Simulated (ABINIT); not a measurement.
# Bands of BaO along high-symmetry lines

BaO, cubic, space group Fm3̄m (No. 225); a = 5.500 Å. The plot shows bands computed with LDA in ABINIT (a plane-wave cutoff of 980 eV). Dots are the computed points. Zero is the top of the valence band.

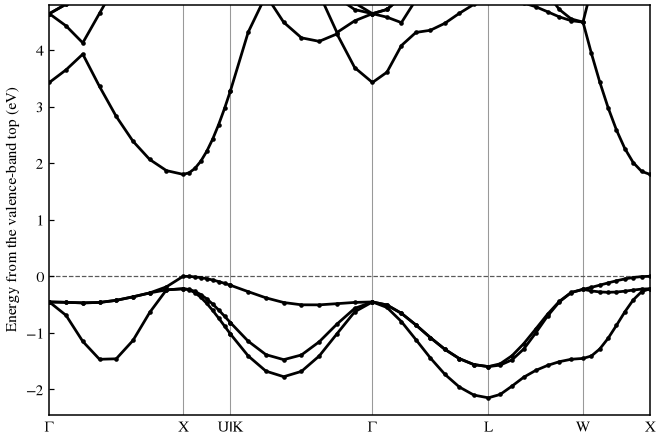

**Where on the path is the highest filled state?** At X.

**Where does the lowest empty state lie?** At X.

**Is the gap on this path direct, and how large is it?** Direct, 1.80 eV.

LDA as a rule gives too small a gap, so the measured one is probably larger. Spin–orbit coupling isn't included.

Wall times in the study that this comes from, which may hold more runs than are used here (ABINIT, LDA, BaO, 2 atoms, cutoff 36 Ha), all on 1 thread of Arm Neoverse V1, shared host:

| run | k-mesh | wall time |
| --- | --- | --- |
| SCF | 6×6×6 | 19 s |
| bands | – | 25 s |

Each time is that of one step. Some steps read the files of earlier runs, which need not all be listed here.
